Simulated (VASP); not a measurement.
# Where the states of Ni₂Si lie

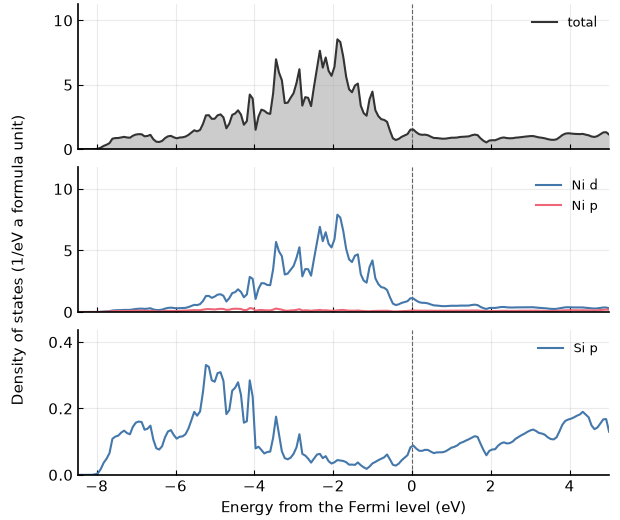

Ni₂Si in the orthorhombic space group Pnma, a = 4.912 Å, b = 3.694 Å and c = 6.990 Å. An r²SCAN+rVV10 calculation by VASP (8 × 11 × 6 k-points). The cell was relaxed with r²SCAN+rVV10. Zero is the Fermi level.

The density of states at the Fermi level is 1.7 per eV and formula unit; within 0.3 eV of it the states are mostly Ni d (about 75 %). By $\gamma = \pi^2 k_B^2 N(E_F)/3$ this means an electronic heat capacity of 4.0 mJ/(mol K²) times the temperature, before electron–phonon coupling raises it. The filled states reach without a break from zero down to about −8.0 eV and hold 22 electrons a formula unit; taken together they are mostly Ni d (about 75 %). The run's other about 2.1 electrons a formula unit lie deeper. The run allowed for magnetic moments and ended with none. The curves by orbital and the shares of the total count only what lies inside spheres round the atoms; the rest lies between them.

The run (VASP, SCF and DOS, r2SCAN+rVV10, spin-polarised, SiNi2, 12 atoms, k-mesh 8×11×6, cutoff 400 eV) took 12 min on 8 MPI ranks of Intel Xeon Platinum 8488C (Sapphire Rapids), shared host.
